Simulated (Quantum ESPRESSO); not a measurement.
# Which band structure is which?

BAs and AlAs in one structure type (F4̄3m), both calculated in Quantum ESPRESSO with the PBE functional and spin–orbit coupling. They differ in one element alone, B and Al, which stand in one column of the periodic table. Each panel has its zero at its own valence-band top.

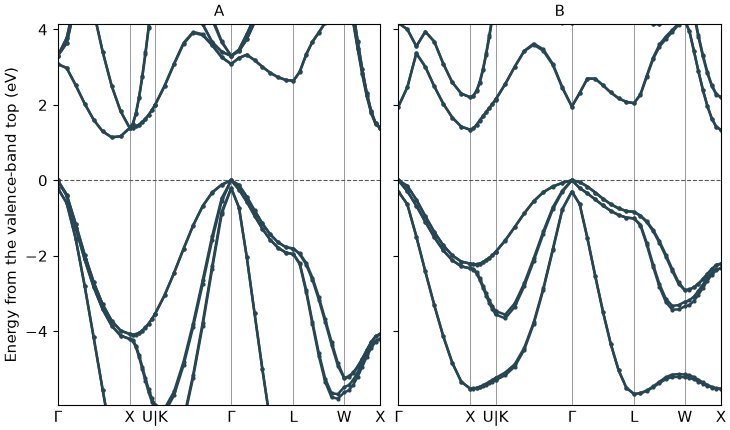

**Which panel shows which compound? The gap rises down the column in these runs.**

A is BAs and B is AlAs.

```
compound  a (Å)  gap on the path (eV)      kind  valence top                               conduction bottom
     BAs   4.78                  1.14  indirect            Γ  between X and Γ (about 25 % of the way from X)
    AlAs   5.66                  1.34  indirect            Γ                                               X
```

Both gaps are indirect on this path. Spin–orbit coupling is included.

Measured cost of this study's runs, whether or not they are used above (Quantum ESPRESSO's pw.x, PBE, spin-orbit, 2 atoms, cutoff 100 Ry), all on 4 MPI ranks of Arm Neoverse V1, shared host:

| run | formula | k-mesh | wall time |
| --- | --- | --- | --- |
| SCF | BAs | 8×8×8 | 45 s |
| bands at fixed density | BAs | – | 16 s |
| SCF | AlAs | 6×6×6 | 33 s |
| bands at fixed density | AlAs | – | 32 s |

Each time is that of one step. Some steps read the files of earlier runs, which need not all be listed here.

[This study's Quantum ESPRESSO runs used version 7.5.]
